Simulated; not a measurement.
# Ba on the Sn site in BaSnF₆: how the atoms around it move

Ba on the Sn site in BaSnF₆, a crystal with space group R3̄: charge state −1, in a supercell of 64 atoms whose total spin moment was set to 1 μB. The atoms were relaxed with PBEsol.

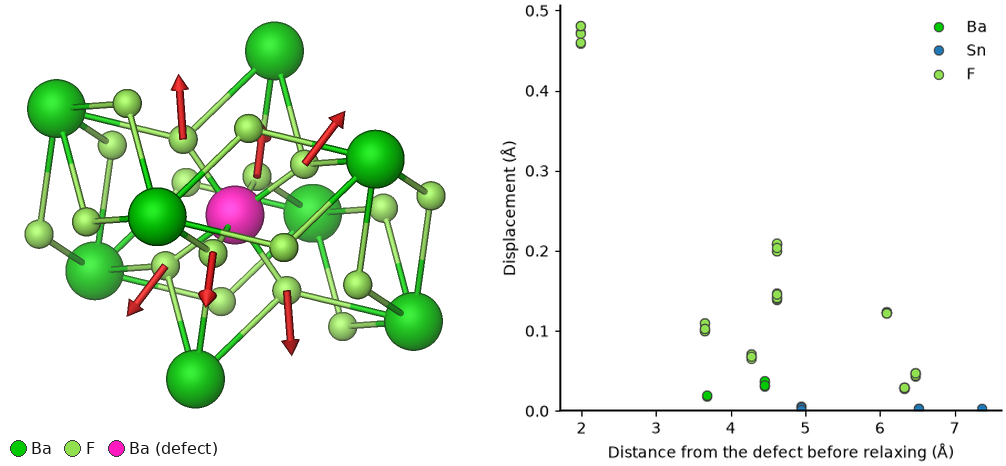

Left: the surroundings of the defect before relaxing, with arrows 3 times as long as the displacements. Right: how far each other atom moves.

The nearest neighbours of the Ba atom are six F. Their distance from it grows from 1.98 to 2.40 Å on average. The largest displacement of another atom is 0.48 Å; beyond 4.9 Å, half the shortest distance between a defect and its periodic image, no atom moves by more than 0.13 Å.

Measured cost: 1.9 min on 4 threads of Arm Neoverse V2, shared host (relaxation of atoms, PBEsol, spin-polarised, Ba9Sn7F48, 64 atoms, charge -1, k-mesh 1×1×1, cutoff 420 eV).
